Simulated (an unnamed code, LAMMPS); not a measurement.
# An extra electron or hole in glassy 75SrO-25TiO2 (mol %) (63 atoms)

Aim: add and remove one electron in glassy 75SrO-25TiO2 (mol %) (63 atoms), with atoms held and relaxed, and read trapping energy and localisation.

Main program and level: unnamed code; Kohn-Sham DFT, PBE, PAW (set soft_1), plane waves.

## (1) The structure

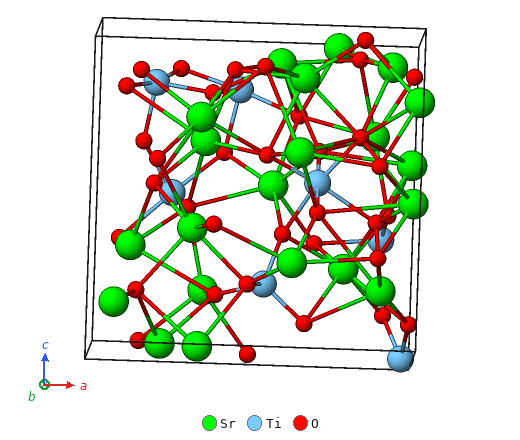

The cell as given, slightly off an axis (strontium green, titanium blue, oxygen red).

The cell holds 63 atoms: 21 Sr, 7 Ti and 35 O. Cell: a = 9.991 Å, b = 9.991 Å, c = 9.991 Å, α = 90.0°, β = 90.0°, γ = 90.0°. 63 atoms (21 Sr, 7 Ti, 35 O) placed at random at 4.92 g/cm³, melted at 4000 K for 10 ps at fixed volume with the Morse and Coulomb pair potential with partial charges (Pedone, Malavasi, Menziani, Cormack and Segre, J. Phys. Chem. B 110, 11780 (2006)). Quenched from 4000 K to 300 K at 25 K/ps and fixed volume, held 10 ps at zero pressure.

What the set-up can't give: The quench rate of 25 K/ps is orders of magnitude faster than experiment, which tends to freeze in extra defects. The starting topology of bonds comes from the classical model, and needn't be the one that DFT or experiment would give. Sampling is at Γ alone, for a cell whose shortest periodic width is 10 Å.

## (2) Single point at the start

The forces at the start show how far the geometry lies from a minimum of this functional.

Contents of input.yaml:

```yaml
crystal:
  lattice:
    - [9.9912, 0.0, 0.0]
    - [0.0, 9.9912, 0.0]
    - [0.0, 0.0, 9.9912]
  atoms:
    - { symbol: Sr, position: [0.61089, 0.09024, 0.26683] }
    - { symbol: Sr, position: [0.86851, 0.80955, 0.70562] }
    - { symbol: Sr, position: [0.99085, 0.12279, 0.77768] }
    - { symbol: Sr, position: [0.98329, 0.23912, 0.47007] }
    - { symbol: Sr, position: [0.89212, 0.33455, 0.20204] }
    - { symbol: Sr, position: [0.55916, 0.76696, 0.54296] }
    - { symbol: Sr, position: [0.75329, 0.97242, 0.9863] }
    - { symbol: Sr, position: [0.90999, 0.42276, 0.90079] }
    - { symbol: Sr, position: [0.34276, 0.56519, 0.66225] }
    - { symbol: Sr, position: [0.78227, 0.65749, 0.28562] }
    - { symbol: Sr, position: [0.62641, 0.09763, 0.60951] }
    - { symbol: Sr, position: [0.21837, 0.48959, 0.02639] }
    - { symbol: Sr, position: [0.32894, 0.21895, 0.00583] }
    - { symbol: Sr, position: [0.06348, 0.03755, 0.12467] }
    - { symbol: Sr, position: [0.30369, 0.27027, 0.37496] }
    - { symbol: Sr, position: [0.32032, 0.25766, 0.718] }
    - { symbol: Sr, position: [0.12121, 0.63373, 0.33656] }
    - { symbol: Sr, position: [0.57096, 0.65026, 0.91513] }
    - { symbol: Sr, position: [0.63806, 0.33922, 0.8542] }
    - { symbol: Sr, position: [0.98211, 0.56661, 0.60761] }
    - { symbol: Sr, position: [0.35322, 0.81823, 0.21503] }
    - { symbol: Ti, position: [0.53287, 0.46377, 0.21979] }
    - { symbol: Ti, position: [0.96996, 0.73344, 0.0185] }
    - { symbol: Ti, position: [0.18992, 0.81204, 0.85269] }
    - { symbol: Ti, position: [0.68922, 0.42249, 0.53529] }
    - { symbol: Ti, position: [0.45232, 0.94673, 0.84621] }
    - { symbol: Ti, position: [0.90105, 0.93413, 0.39536] }
    - { symbol: Ti, position: [0.2519, 0.94347, 0.52095] }
    - { symbol: O, position: [0.87516, 0.46299, 0.42031] }
    - { symbol: O, position: [0.15703, 0.85235, 0.67273] }
    - { symbol: O, position: [0.69475, 0.58714, 0.64298] }
    - { symbol: O, position: [0.13544, 0.26894, 0.1774] }
    - { symbol: O, position: [0.98747, 0.8949, 0.90074] }
    - { symbol: O, position: [0.18514, 0.44832, 0.51962] }
    - { symbol: O, position: [0.51032, 0.12211, 0.87366] }
    - { symbol: O, position: [0.52928, 0.359, 0.61304] }
    - { symbol: O, position: [0.81529, 0.34138, 0.67551] }
    - { symbol: O, position: [0.4093, 0.97033, 0.65225] }
    - { symbol: O, position: [0.68874, 0.27306, 0.43547] }
    - { symbol: O, position: [0.15852, 0.7697, 0.04966] }
    - { symbol: O, position: [0.26822, 0.98715, 0.90809] }
    - { symbol: O, position: [0.9168, 0.75814, 0.46068] }
    - { symbol: O, position: [0.38587, 0.55741, 0.18721] }
    - { symbol: O, position: [0.36413, 0.76764, 0.82379] }
    - { symbol: O, position: [0.63522, 0.89717, 0.76824] }
    - { symbol: O, position: [0.42421, 0.44373, 0.87842] }
    - { symbol: O, position: [0.66296, 0.48261, 0.10286] }
    - { symbol: O, position: [0.47892, 0.29271, 0.20788] }
    - { symbol: O, position: [0.29759, 0.76893, 0.46719] }
    - { symbol: O, position: [0.87138, 0.01942, 0.57027] }
    - { symbol: O, position: [0.69383, 0.89247, 0.3747] }
    - { symbol: O, position: [0.36426, 0.01552, 0.37377] }
    - { symbol: O, position: [0.49962, 0.89422, 0.0252] }
    - { symbol: O, position: [0.81379, 0.68723, 0.93663] }
    - { symbol: O, position: [0.58794, 0.52714, 0.37981] }
    - { symbol: O, position: [0.09328, 0.94667, 0.37635] }
    - { symbol: O, position: [0.81836, 0.20134, 0.9693] }
    - { symbol: O, position: [0.18619, 0.1182, 0.57708] }
    - { symbol: O, position: [0.912, 0.83136, 0.15606] }
    - { symbol: O, position: [0.9872, 0.56614, 0.11525] }
    - { symbol: O, position: [0.87578, 0.08441, 0.28896] }
    - { symbol: O, position: [0.09398, 0.63244, 0.82822] }
    - { symbol: O, position: [0.1313, 0.30988, 0.86157] }
kpoints:
  mp_grid: { grid: [1, 1, 1] }
hamiltonian:
  xc: pbe
  pseudopotentials: { kind: paw, paw: { folder: soft_1 } }
scf:
  occupations: { method: gaussian, width: 0.05 }
output:
  forces: true
```

Run with:

```sh
$ dft run input.yaml --threads 4 --pin off --max-ram 8192MiB --backend cpu --events-out ev --progress --plain --runs-dir out
```

Numbers of over 12 decimals in the logs are rounded to 6 here.

The program printed:

```text
[...]
Pseudopotentials: kind: paw
Pseudopotential: Sr, paw, valence charge 10, recommended cutoff 420 eV (normal), soft_1/Sr.paw
Pseudopotential: Ti, paw, valence charge 12, recommended cutoff 420 eV (normal), soft_1/Ti.paw
Pseudopotential: O, paw, valence charge 6, recommended cutoff 420 eV (normal), soft_1/O.paw
[... 5 lines on functional and potentials left out ...]
Crystal: 63 atoms, lattice volume = 997.362 Å³
Basis set: ecut = 420 eV, 19549 PW (Γ), exchange–correlation on 144×144×144 points (8 copies of the dense FFT grid, shifted against one another)
Bands: 315, of which v1, the nominal top of the filled ones, is band 252 counted from 1 (251 counted from 0)
Symmetry: 1 space group operations
Space group: P1 (ITA 1), of the structure as read, at distance tolerance 1.0e-4 Å
k-points: 1
[... 7 lines on functional and potentials left out ...]
Initial density: superposition of atomic densities (chi_scale 0.1, normalization cell, long waves kept (reshape's long-wave potential 0.72 eV rms))
Initial wavefunctions: pseudopotential atomic-orbital guess
[...]
SCF iter   1: F=—  HF=-111892.444576 eV  |F-HF|=—  |Δ(HF+E_count)|=         —  Δρ=9.41e-2  dr2=2.46e2  ethr=3.10e-3  ⟨swp⟩=11.0  Hψ=1958  notcnv=0  defer=23
preconditioner: auto → Resta (q_TF=auto, 2.435 Å⁻¹)  ε∞=4.2  [insulator: Δε(μ)=0.154 eV  Ē_g=13.269 eV  σ=0.050 eV  W_gap=0.97  n_scr=250 (ndim 8)  ℏωp=23.7 eV  f_vac=0.000  D(μ)=4.27/eV (n_scr^D=6)  ε∞_Penn≈4.2]
[...]
SCF iter   5: F=—  HF=-111870.553506 eV  |F-HF|=—  |Δ(HF+E_count)|=   3.42e-2  Δρ=2.61e-3  dr2=1.57e-1  ethr=1.55e-4  ⟨swp⟩=7.0  Hψ=470  notcnv=0  defer=57
SCF iter   6: F=—  HF=-111870.541686 eV  |F-HF|=—  |Δ(HF+E_count)|=   1.18e-2  Δρ=1.03e-3  dr2=2.30e-2  ethr=3.12e-5  ⟨swp⟩=6.0  Hψ=381  notcnv=0  defer=34
automatic band count: iteration 6 solves 292 bands in place of 315: the levels show a gap, and the empty bands left out lie too high to hold charge; the band table lists the bands solved (type scf.n_extra_bands for more)
SCF iter   7: F=—  HF=-111870.539986 eV  |F-HF|=—  |Δ(HF+E_count)|=   1.70e-3  Δρ=5.55e-4  dr2=6.46e-3  ethr=4.56e-6  ⟨swp⟩=4.0  Hψ=450  notcnv=0  defer=34
SCF iter   8: F=—  HF=-111870.539143 eV  |F-HF|=—  |Δ(HF+E_count)|=   8.42e-4  Δρ=2.17e-4  dr2=1.43e-3  ethr=1.28e-6  ⟨swp⟩=2.0  Hψ=364  notcnv=0  defer=34
[...]
SCF iter  12: F=—  HF=-111870.541031 eV  |F-HF|=—  |Δ(HF+E_count)|=   7.15e-7  Δρ=5.14e-6  dr2=2.63e-7  ethr=2.30e-10  ⟨swp⟩=2.0  Hψ=506  notcnv=0  defer=34
SCF iter  13: F=-111870.541031 eV  HF=-111870.541031 eV  |F-HF|=9.68e-9  |Δ(HF+E_count)|=   7.99e-8  Δρ=2.04e-6  dr2=4.06e-8  ethr=1.98e-11  ⟨swp⟩=5.0  Hψ=1030  notcnv=0
SCF 1 converged in 13 iterations: F = -111870.541031 eV  dr2 = 4.06e-8
[...]
SCF converged after 13 iterations
Free energy (F): -111870.541031 eV
Harris-Foulkes:  -111870.541031 eV  (|F-HF|=9.68e-9)
Internal energy: -111870.541031 eV  (E = F + TS)
E sigma→0 (E₀):  -111870.541031 eV
Fermi energy:    9.450923 eV
--- Per-component energies (eV) ---
[...]
Σ components = -111870.541031   (vs F -111870.541031, Δ=0.00e0)
--- Forces (eV/Å), atoms counted from 1 ---
  atom   1  Sr     0.09209506     0.13503179     0.63839020
  atom   2  Sr    -0.57344181     0.46090891     0.16212003
  atom   3  Sr     0.91113169    -0.38189186    -0.30539417
  atom   4  Sr    -0.48565211    -0.58669326     0.92974708
[...]
atom  63  O     -0.17962230    -0.28329946     0.23003520
  max |Σ_I F_I| component: 6.57e-5 eV/Å
```

The job ended after 13 s (4 threads of Arm Neoverse V2, shared host; peak memory 1.3 GiB; 36 s of CPU time).

In the SCF lines HF is the Harris–Foulkes energy and dr2 the Hartree energy of the density residual, in eV; the loop may stop once dr2 is under the threshold and the program's other checks hold. Hψ counts applications of the Hamiltonian.

The r.m.s. force at the start is 0.76 eV/Å.

## (3) Relaxation

The atoms are relaxed in the fixed cell, aiming at the force tolerance of the input.

Contents of input.yaml:

```yaml
crystal:
  lattice:
    - [9.9912, 0.0, 0.0]
    - [0.0, 9.9912, 0.0]
    - [0.0, 0.0, 9.9912]
  atoms:
    [... the 63 atom lines of step 2 ...]
kpoints:
  mp_grid: { grid: [1, 1, 1] }
hamiltonian:
  xc: pbe
  pseudopotentials: { kind: paw, paw: { folder: soft_1 } }
scf:
  occupations: { method: gaussian, width: 0.05 }
output:
  forces: true
relax:
  f_tol: 0.05
  max_steps: 120
```

The program printed:

```text
[...]
Crystal: 63 atoms, lattice volume = 997.362 Å³
Basis set: ecut = 420 eV, 19549 PW (Γ), exchange–correlation on 144×144×144 points (8 copies of the dense FFT grid, shifted against one another)
Bands: 315, of which v1, the nominal top of the filled ones, is band 252 counted from 1 (251 counted from 0)
Symmetry: 1 space group operations
[...]
k-points: 1
[...]
SCF iter   1: F=—  HF=-111892.444573 eV  |F-HF|=—  |Δ(HF+E_count)|=         —  Δρ=9.41e-2  dr2=2.46e2  ethr=3.10e-3  ⟨swp⟩=11.0  Hψ=1958  notcnv=0  defer=23
[...]
SCF iter   9: F=—  HF=-111870.541084 eV  |F-HF|=—  |Δ(HF+E_count)|=   2.14e-4  Δρ=1.09e-4  dr2=2.84e-4  ethr=2.85e-7  ⟨swp⟩=2.0  Hψ=364  notcnv=0  defer=57
SCF iter  10: F=-111870.541019 eV  HF=-111870.541030 eV  |F-HF|=1.06e-5  |Δ(HF+E_count)|=   5.38e-5  Δρ=5.04e-5  dr2=2.03e-5  ethr=1.24e-8  ⟨swp⟩=3.0  Hψ=1226  notcnv=0
SCF 1 converged in 10 iterations: F = -111870.541019 eV  dr2 = 2.03e-5
[...]
relax step   1: F+E_penalty+E_count = -111870.54101932 eV  Δ(F+E_penalty+E_count) = +0.000e0 eV  max|allowed force component| = 2.172e0 eV/Å  Δτ_max = 0.0000 Å  (10 SCF iters, dr2 threshold 6.25e-5 eV, accepted)
[...]
relax step   2: F+E_penalty+E_count = -111873.63558834 eV  Δ(F+E_penalty+E_count) = -3.095e0 eV  max|allowed force component| = 1.209e0 eV/Å  Δτ_max = 0.1949 Å  (8 SCF iters, dr2 threshold 1.00e-4 eV, accepted)
[...]
relax step   3: F+E_penalty+E_count = -111874.68492242 eV  Δ(F+E_penalty+E_count) = -1.049e0 eV  max|allowed force component| = 7.566e-1 eV/Å  Δτ_max = 0.1670 Å  (7 SCF iters, dr2 threshold 9.13e-5 eV, accepted)
relax step   4: F+E_penalty+E_count = -111875.48407259 eV  Δ(F+E_penalty+E_count) = -7.992e-1 eV  max|allowed force component| = 5.053e-1 eV/Å  Δτ_max = 0.2000 Å  (8 SCF iters, dr2 threshold 1.00e-4 eV, accepted)
relax step   5: F+E_penalty+E_count = -111875.80354432 eV  Δ(F+E_penalty+E_count) = -3.195e-1 eV  max|allowed force component| = 5.103e-1 eV/Å  Δτ_max = 0.1947 Å  (8 SCF iters, dr2 threshold 1.00e-4 eV, accepted)
relax step   6: F+E_penalty+E_count = -111876.04179487 eV  Δ(F+E_penalty+E_count) = -2.383e-1 eV  max|allowed force component| = 3.057e-1 eV/Å  Δτ_max = 0.2000 Å  (8 SCF iters, dr2 threshold 1.00e-4 eV, accepted)
relax step   7: F+E_penalty+E_count = -111876.11430686 eV  Δ(F+E_penalty+E_count) = -7.251e-2 eV  max|allowed force component| = 1.692e-1 eV/Å  Δτ_max = 0.2000 Å  (9 SCF iters, dr2 threshold 3.35e-5 eV, accepted)
relax step   8: F+E_penalty+E_count = -111876.13339431 eV  Δ(F+E_penalty+E_count) = -1.909e-2 eV  max|allowed force component| = 1.928e-1 eV/Å  Δτ_max = 0.0465 Å  (7 SCF iters, dr2 threshold 8.78e-6 eV, accepted)
relax step   9: F+E_penalty+E_count = -111876.22679267 eV  Δ(F+E_penalty+E_count) = -9.340e-2 eV  max|allowed force component| = 2.727e-1 eV/Å  Δτ_max = 0.2000 Å  (9 SCF iters, dr2 threshold 1.14e-5 eV, accepted)
relax step  10: F+E_penalty+E_count = -111876.30947352 eV  Δ(F+E_penalty+E_count) = -8.268e-2 eV  max|allowed force component| = 2.679e-1 eV/Å  Δτ_max = 0.1937 Å  (7 SCF iters, dr2 threshold 7.44e-5 eV, accepted)
relax step  11: F+E_penalty+E_count = -111876.41139280 eV  Δ(F+E_penalty+E_count) = -1.019e-1 eV  max|allowed force component| = 4.579e-1 eV/Å  Δτ_max = 0.2000 Å  (7 SCF iters, dr2 threshold 6.93e-5 eV, accepted)
relax step  12: F+E_penalty+E_count = -111876.54736467 eV  Δ(F+E_penalty+E_count) = -1.360e-1 eV  max|allowed force component| = 1.643e-1 eV/Å  Δτ_max = 0.1950 Å  (7 SCF iters, dr2 threshold 1.00e-4 eV, accepted)
relax step  13: F+E_penalty+E_count = -111876.63624006 eV  Δ(F+E_penalty+E_count) = -8.888e-2 eV  max|allowed force component| = 2.752e-1 eV/Å  Δτ_max = 0.1950 Å  (9 SCF iters, dr2 threshold 3.47e-6 eV, accepted)
relax step  14: F+E_penalty+E_count = -111876.73702693 eV  Δ(F+E_penalty+E_count) = -1.008e-1 eV  max|allowed force component| = 1.600e-1 eV/Å  Δτ_max = 0.2000 Å  (9 SCF iters, dr2 threshold 9.75e-6 eV, accepted)
relax step  15: F+E_penalty+E_count = -111876.73036132 eV  Δ(F+E_penalty+E_count) = +6.666e-3 eV  max|allowed force component| = 2.358e-1 eV/Å  Δτ_max = 0.1284 Å  (9 SCF iters, dr2 threshold 8.66e-6 eV, rejected (line search))
relax step  16: F+E_penalty+E_count = -111876.76639421 eV  Δ(F+E_penalty+E_count) = -2.937e-2 eV  max|allowed force component| = 7.386e-2 eV/Å  Δτ_max = 0.0626 Å  (11 SCF iters, accepted)
relax step  17: F+E_penalty+E_count = -111876.78941179 eV  Δ(F+E_penalty+E_count) = -2.302e-2 eV  max|allowed force component| = 6.041e-2 eV/Å  Δτ_max = 0.1000 Å  (11 SCF iters, accepted)
relax step  18: F+E_penalty+E_count = -111876.79487360 eV  Δ(F+E_penalty+E_count) = -5.462e-3 eV  max|allowed force component| = 7.689e-2 eV/Å  Δτ_max = 0.1060 Å  (11 SCF iters, accepted)
relax step  19: F+E_penalty+E_count = -111876.79892859 eV  Δ(F+E_penalty+E_count) = -4.055e-3 eV  max|allowed force component| = 1.280e-1 eV/Å  Δτ_max = 0.2000 Å  (9 SCF iters, dr2 threshold 3.96e-6 eV, accepted)
relax step  20: F+E_penalty+E_count = -111876.80918573 eV  Δ(F+E_penalty+E_count) = -1.026e-2 eV  max|allowed force component| = 5.197e-2 eV/Å  Δτ_max = 0.0597 Å  (6 SCF iters, dr2 threshold 1.64e-5 eV, accepted)
relax step  21: F+E_penalty+E_count = -111876.79459430 eV  Δ(F+E_penalty+E_count) = +1.459e-2 eV  max|allowed force component| = 1.188e-1 eV/Å  Δτ_max = 0.2000 Å  (12 SCF iters, rejected (line search))
relax step  22: F+E_penalty+E_count = -111876.81851070 eV  Δ(F+E_penalty+E_count) = -9.325e-3 eV  max|allowed force component| = 5.430e-2 eV/Å  Δτ_max = 0.0975 Å  (11 SCF iters, accepted)
relax step  23: F+E_penalty+E_count = -111876.81871754 eV  Δ(F+E_penalty+E_count) = -2.068e-4 eV  max|allowed force component| = 6.348e-2 eV/Å  Δτ_max = 0.0976 Å  (11 SCF iters, accepted)
relax step  24: F+E_penalty+E_count = -111876.80531084 eV  Δ(F+E_penalty+E_count) = +1.341e-2 eV  max|allowed force component| = 1.650e-1 eV/Å  Δτ_max = 0.1245 Å  (9 SCF iters, dr2 threshold 4.03e-6 eV, rejected (line search))
[...]
relax step  25: F+E_penalty+E_count = -111876.82454879 eV  Δ(F+E_penalty+E_count) = -5.831e-3 eV  max|allowed force component| = 4.833e-2 eV/Å  Δτ_max = 0.0398 Å  (11 SCF iters, accepted)
SCF converged after 11 iterations
Free energy (F): -111876.824549 eV
[...]
Internal energy: -111876.824549 eV  (E = F + TS)
E sigma→0 (E₀):  -111876.824549 eV
Fermi energy:    9.339979 eV
[...]
Σ components = -111876.824549   (vs F -111876.824549, Δ=0.00e0)
--- Forces (eV/Å), atoms counted from 1 ---
  atom   1  Sr     0.01035149     0.00461896     0.02190577
  atom   2  Sr     0.00180487     0.00343193    -0.00671848
  atom   3  Sr    -0.01164955     0.01644545    -0.00767967
  atom   4  Sr    -0.00635882     0.01445659    -0.00192885
[...]
atom  63  O     -0.01012924     0.01237818     0.00066786
  max |Σ_I F_I| component: 8.06e-5 eV/Å
--- Relaxed structure (25 steps of the walk, 22 accepted, 0 SCFs on fresh bases) ---
  F+E_penalty+E_count = -111876.82454879 eV   max|allowed force component| = 4.833e-2 eV/Å
  atoms:
    - { symbol: Sr, position: [0.568871, 0.095316, 0.321407] }
    - { symbol: Sr, position: [0.831870, 0.789124, 0.711683] }
    - { symbol: Sr, position: [1.008308, 0.099844, 0.780813] }
    - { symbol: Sr, position: [0.928673, 0.227820, 0.473413] }
[...]
- { symbol: O, position: [0.158206, 0.308160, 0.816098] }
```

Wall time 2.7 min (4 threads); peak memory 1.3 GiB.

The relaxation converged after 25 steps, 6.28 eV below its start, with a largest force component of 0.048 eV/Å.

(Part 1 of 4 ends here.)

[Logs are printed without paths, hosts, clocks, repeated set-up lines and the standing remarks that a program may print on its own settings, such as how far it seeks lower states.]

[Hosts, paths, dates, database ids (printed as entryN), source tags and the programs' standing remarks are cut or masked in the printed files.]
